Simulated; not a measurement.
## Single-point calculation, with input and output: TiO2

System: TiO2 (P3₁21, 9 atoms in the cell).
Method: DFT PBE, scalar-relativistic, plane waves, PAW, no spin polarisation.

The structure derives from an entry of the Crystallography Open Database. Figures and captions count atoms from 1; the log counts them from 0 in places.

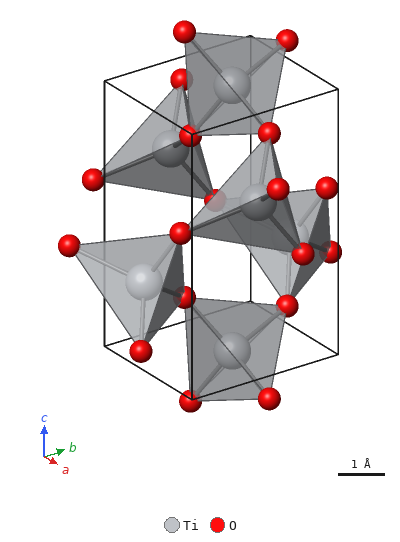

Figure 1. The structure as given in the input (polyhedral view of the cell of the calculation, seen slightly off an axis; polyhedra are completed across the faces of the cell).

**Input file**
```yaml
crystal:
  lattice:
    - [5.1829901012, 0.0, 0.0]
    - [-2.5914950506, 4.4886010952, 0.0]
    - [0.0, 0.0, 6.0078016048]
  atoms:
    - { symbol: Ti, position: [0.453, 0.0, 0.3333333333] }
    - { symbol: Ti, position: [0.0, 0.453, 0.6666666667] }
    - { symbol: Ti, position: [0.547, 0.547, 0.0] }
    - { symbol: O, position: [0.408, 0.303, 0.215] }
    - { symbol: O, position: [0.697, 0.105, 0.5483333333] }
    - { symbol: O, position: [0.895, 0.592, 0.8816666667] }
    - { symbol: O, position: [0.303, 0.408, 0.785] }
    - { symbol: O, position: [0.105, 0.697, 0.4516666667] }
    - { symbol: O, position: [0.592, 0.895, 0.1183333333] }
basis:
  ecutwfc: 420
  fft_grid_basis: typed
kpoints:
  mp_grid: { grid: [6, 6, 4] }
hamiltonian:
  xc: pbe
scf:
  occupations: { method: gaussian, width: 0.05 }
output:
  forces: true
  stress: true
  eigenvalues: true
  bader: true
  write_density: true
  volumetric_format: npy
  elf: true
```

Hardware: 2 threads of Intel Xeon @ 2.50GHz (Skylake/Cascade Lake), 16 GiB of memory available, shared host.

Launch command:
```bash
dft run input.yaml --threads 2 --pin off --max-ram 4096MiB --backend cpu --events-out ev --progress --plain --runs-dir out
```

**What the program printed**
```
Engine: dft, x86_64-unknown-linux-gnu
Pseudopotentials: kind: paw
Pseudopotential: Ti, paw, valence charge 12, recommended cutoff 420 eV (normal), Ti.paw
Pseudopotential: O, paw, valence charge 6, recommended cutoff 420 eV (normal), O.paw
Functional definition: PBE
  parameter kappa = 0.804
  parameter beta = 0.06672455060314922
  exchange = pbe_x(kappa = kappa, mu = beta*pi^2/3)
  correlation = pbe_c(beta = beta)
Crystal: 9 atoms, lattice volume = 139.768 Å³
Basis set: ecut = 420 eV, 2691 PW (Γ), exchange–correlation on 72×72×90 points (8 copies of the dense FFT grid, shifted against one another)
Bands: 45, of which v1, the nominal top of the filled ones, is band 36 counted from 1 (35 counted from 0)
Symmetry: 6 space group operations
Space group: P3121 (ITA 152), of the structure as read, at distance tolerance 5.2e-5 Å
k-points: 24 of 144 (time reversal used)
Non-local potential: Ti, projectors of the file, l = 0: 3, l = 1: 2, l = 2: 3, l = 3: 1
Non-local potential: O, projectors of the file, l = 0: 2, l = 1: 2, l = 2: 1
PAW form: soft (Blöchl's): semilocal exchange-correlation on the pseudo side does not see the compensation charge
PAW one-centre angular grid: Ti, 590 points (default); XC on 64 Gauss nodes
PAW one-centre angular grid: O, 110 points (default); XC on 64 Gauss nodes
Initial density: superposition of atomic densities (neutral atoms: chi_scale 0, normalization atom), corrected by the library's trained network
Initial wavefunctions: pseudopotential atomic-orbital guess
Functional: x = pbe(κ = 0.804, μ = 0.2195149727645171), c = pbe(β = 0.06672455060314922)
SCF iter   1: F=—  HF=-10914.545089 eV  |F-HF|=—  |Δ(HF+E_count)|=         —  Δρ=3.30e-3  dr2=5.14e-3  ethr=1.77e-3  ⟨swp⟩=5.4  Hψ=4279  notcnv=0
preconditioner: auto → Resta (q_TF=auto, 2.443 Å⁻¹)  ε∞=5.2  [insulator: Δε(μ)=4.104 eV  Ē_g=10.631 eV  σ=0.050 eV  W_gap=1.00  n_scr=28 (ndim 8)  ℏωp=21.8 eV  f_vac=0.229  D(μ)=0.00/eV (n_scr^D=0)  ε∞_Penn≈5.2]
SCF iter   2: F=—  HF=-10914.546623 eV  |F-HF|=—  |Δ(HF+E_count)|=   1.53e-3  Δρ=1.61e-3  dr2=1.52e-3  ethr=7.14e-6  ⟨swp⟩=2.2  Hψ=1760  notcnv=0
SCF iter   3: F=—  HF=-10914.548014 eV  |F-HF|=—  |Δ(HF+E_count)|=   1.39e-3  Δρ=9.69e-4  dr2=1.11e-3  ethr=2.11e-6  ⟨swp⟩=2.2  Hψ=1565  notcnv=0
SCF iter   4: F=—  HF=-10914.547993 eV  |F-HF|=—  |Δ(HF+E_count)|=   2.17e-5  Δρ=1.79e-4  dr2=6.08e-5  ethr=1.54e-6  ⟨swp⟩=2.0  Hψ=1401  notcnv=0
SCF iter   5: F=—  HF=-10914.548060 eV  |F-HF|=—  |Δ(HF+E_count)|=   6.71e-5  Δρ=7.44e-5  dr2=8.58e-6  ethr=8.44e-8  ⟨swp⟩=2.0  Hψ=1496  notcnv=0
SCF iter   6: F=—  HF=-10914.548073 eV  |F-HF|=—  |Δ(HF+E_count)|=   1.27e-5  Δρ=1.71e-5  dr2=4.64e-7  ethr=1.19e-8  ⟨swp⟩=2.0  Hψ=1476  notcnv=0
SCF iter   7: F=-10914.548073 eV  HF=-10914.548073 eV  |F-HF|=4.17e-8  |Δ(HF+E_count)|=   6.97e-7  Δρ=4.47e-6  dr2=3.49e-8  ethr=1.39e-10  ⟨swp⟩=9.2  Hψ=4441  notcnv=0
SCF 1 converged in 7 iterations: F = -10914.548073 eV  dr2 = 3.49e-8
  greatest PAW one-centre occupation: 0.999 electrons in one spin orbital (limit 2), on the Ti atom at site 2 (counted from 0), in its partial waves of l = 0
SCF converged after 7 iterations
Free energy (F): -10914.548073 eV
Harris-Foulkes:  -10914.548073 eV  (|F-HF|=4.17e-8)
Internal energy: -10914.548073 eV  (E = F + TS)
E sigma→0 (E₀):  -10914.548073 eV
Fermi energy:    4.937168 eV
--- Per-component energies (eV) ---
  E_band       = -933.240100
  E_kinetic    = 1888.292807
  E_local      = -7123.351101  (includes V_loc(G=0)·N_el)
  E_nonlocal   = 301.557208
  E_hartree    = 2830.386386
  E_xc         = -739.456942
  E_vxc        = -935.939155  (∫ρ·V_xc dr)
  E_paw        = -4090.355185  (= ΣΔE_a)
  E_vpaw       = -724.592845  (= ΣTr[D̂ρ^β])
  E_aug_tail   = 0.015167  (compensation charges beyond the density's cutoff)
  E_ewald      = -3981.636413
  E_smearing   = -0.000000  (= −TS)
  E_closure    = 0.000000  (closes the sum)
  Σ components = -10914.548073   (vs F -10914.548073, Δ=0.00e0)
--- Forces (eV/Å), atoms counted from 1 ---
  atom   1  Ti    -2.99879473    -0.00000000     0.00000000
  atom   2  Ti     1.49939737    -2.59703242    -0.00000000
  atom   3  Ti     1.49939737     2.59703242    -0.00000000
  atom   4  O     -0.32755641    -1.62401254     2.28486772
  atom   5  O      1.57021432     0.52833410     2.28486772
  atom   6  O     -1.24265791     1.09567844     2.28486772
  atom   7  O     -1.24265791    -1.09567844    -2.28486772
  atom   8  O     -0.32755641     1.62401254    -2.28486772
  atom   9  O      1.57021432    -0.52833410    -2.28486772
  max |Σ_I F_I| component: 4.44e-16 eV/Å
--- Stress (GPa, compression-positive) ---
       14.377397       0.000000      -0.000000
        0.000000      14.377397       0.000000
       -0.000000       0.000000      22.973408
  P = ⅓ Tr σ = 17.2427 GPa (172.427 kbar)
--- Band table (eV; the first three rows and the last of 24) ---
  k-point 0: bands = ["-51.8569", "-51.8336", "-51.8336", "-28.5260", "-28.5260", "-28.4821", "-28.4141", "-28.4141", "-28.2453", "-28.2325", "-28.1505", "-28.1505", "-13.2693", "-12.5106", "-12.5106", "-12.4266", "-12.4266", "-12.4213", "-0.1887", "-0.1887", "0.1165", "0.1165", "0.2793", "0.2802", "0.5071", "0.5071", "0.5360", "1.2909", "1.2909", "1.4282", "2.1169", "2.1169", "2.1893", "2.5900", "2.6077", "2.6077", "6.9850", "7.5522", "7.5522", "8.0452", "8.0452", "8.2123", "8.6313", "8.9600", "8.9600"]
  k-point 1: bands = ["-51.8548", "-51.8414", "-51.8280", "-28.5596", "-28.4926", "-28.4804", "-28.4269", "-28.3847", "-28.2811", "-28.2112", "-28.1721", "-28.1328", "-13.1951", "-12.7435", "-12.4330", "-12.4242", "-12.4233", "-12.3471", "-0.1802", "-0.1764", "-0.0198", "0.1158", "0.1606", "0.3892", "0.5093", "0.6417", "0.6710", "1.1957", "1.2233", "1.3265", "1.9919", "2.1518", "2.2018", "2.6661", "2.6792", "2.7219", "7.1690", "7.2133", "7.7382", "7.8656", "7.9504", "7.9527", "8.8635", "8.9648", "9.0942"]
  k-point 2: bands = ["-51.8491", "-51.8491", "-51.8259", "-28.5729", "-28.4797", "-28.4797", "-28.4308", "-28.3345", "-28.3345", "-28.1919", "-28.1919", "-28.1259", "-12.9979", "-12.9979", "-12.4301", "-12.4301", "-12.4172", "-12.2940", "-0.1529", "-0.1134", "-0.0834", "-0.0834", "0.2879", "0.2879", "0.6866", "0.6866", "0.7938", "1.1295", "1.1295", "1.1571", "2.0709", "2.0709", "2.1799", "2.7330", "2.7330", "2.8254", "7.0525", "7.5507", "7.5507", "7.7404", "7.7852", "7.7852", "9.0186", "9.0186", "9.2364"]
  k-point 23: bands = ["-51.8491", "-51.8375", "-51.8375", "-28.5366", "-28.5366", "-28.5205", "-28.3672", "-28.3672", "-28.2921", "-28.1926", "-28.1660", "-28.1660", "-12.9420", "-12.7143", "-12.7143", "-12.4416", "-12.3585", "-12.3585", "-0.1519", "-0.1519", "0.1667", "0.1667", "0.1891", "0.1933", "0.5917", "0.5917", "0.7637", "0.8233", "1.2336", "1.2336", "1.9773", "1.9773", "2.0312", "2.4650", "2.4650", "2.6333", "7.7559", "7.7559", "7.8757", "8.1466", "8.2698", "8.2698", "8.7438", "9.2656", "9.2656"]
--- Bader charges: 9 sites ---
  site symbol  charge [e]  shift [e]
     0     Ti      2.1869     0.0126
     1     Ti      2.1870     0.0126
     2     Ti      2.1868     0.0126
     3      O     -1.0934     0.0063
     4      O     -1.0935     0.0063
     5      O     -1.0935     0.0063
     6      O     -1.0934     0.0063
     7      O     -1.0935     0.0063
     8      O     -1.0935     0.0063
  estimated error of the sums over rays = 4.8e-4 e
```

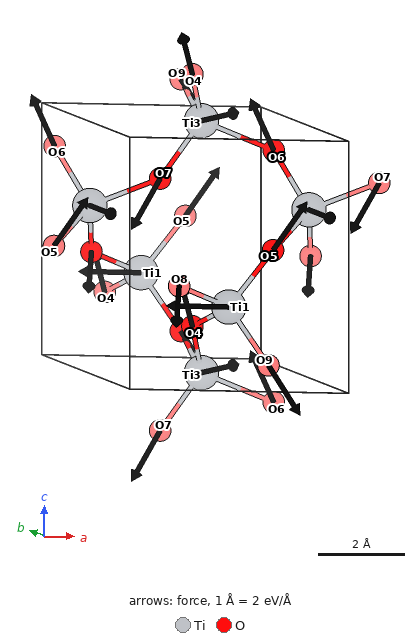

Figure 2. Forces on the atoms as black arrows (ball-and-stick view of the cell of the calculation, seen slightly off an axis; neighbours outside the cell are drawn fainter; atoms are numbered from 1 in the order of the input). The largest act on all 3 Ti atoms (3.00 eV/Å); all 6 O atoms (2.82 eV/Å). The geometry is not a stationary point of this energy.

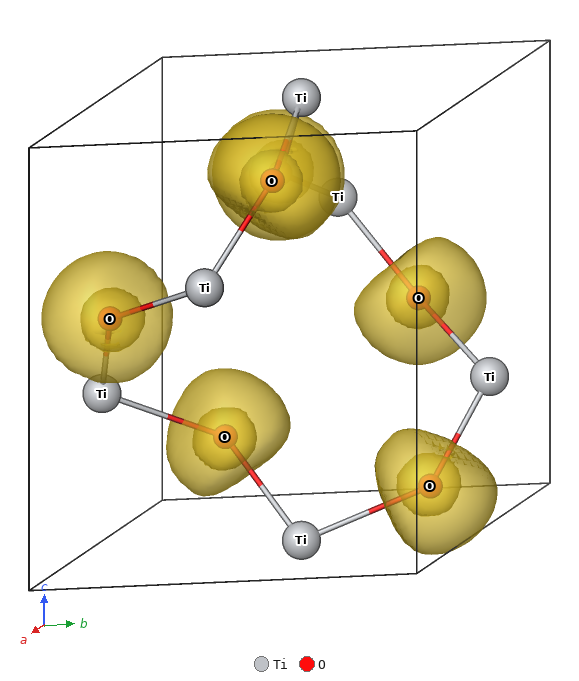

Figure 3. Isosurface of the electron localisation function at 0.75 (yellow), seen slightly off an axis. Core shells and regions of very low density are left out. Sticks mark near contacts. The outline is the cell set on symmetry axes. Values along the shortest contacts: Ti–O (1.70 Å): the ELF is about 0.30 at the midpoint. Ti–O (1.84 Å): the ELF is about 0.25 at the midpoint. Core electrons are frozen (PAW), so the fields are smoothed inside the atomic spheres.

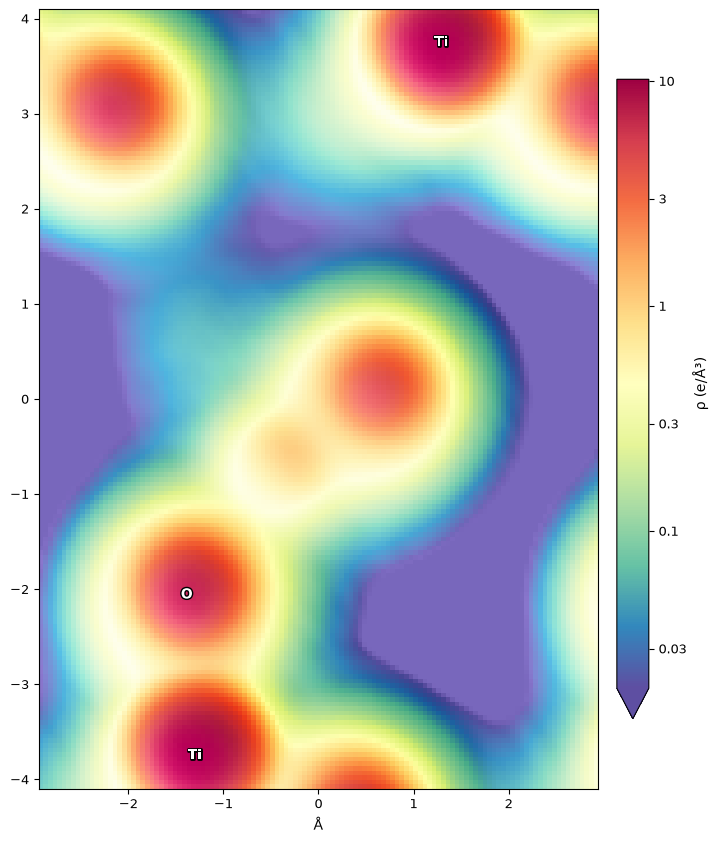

Figure 4. Valence electron density on the (011) plane of the conventional cell. The plane passes through Ti and O nuclei. Ti–O (1.70 Å): the density is about 1.4 e/Å³ at the midpoint. Away from the nuclei the density in this plane falls to 0.006 e/Å³ at its lowest.

**Summary**

| quantity | value |
| --- | --- |
| outcome | converged |
| space group (tolerance 0.01 Å) | P3₁21 (152) |
| electrons treated | 72 |
| free energy | −10914.5481 eV |
| Fermi energy | 4.937 eV |
| gap on the k-point mesh | 4.10 eV |
| pressure | 17.24 GPa |
| largest force (length of the vector) | 2.999 eV/Å |
| wall time | 88 s (CPU time 2.9 min) |
| peak memory | 0.5 GiB |

**Notes**

The cell is under a pressure of 17.2 GPa at this level, so it is not at its equilibrium volume.
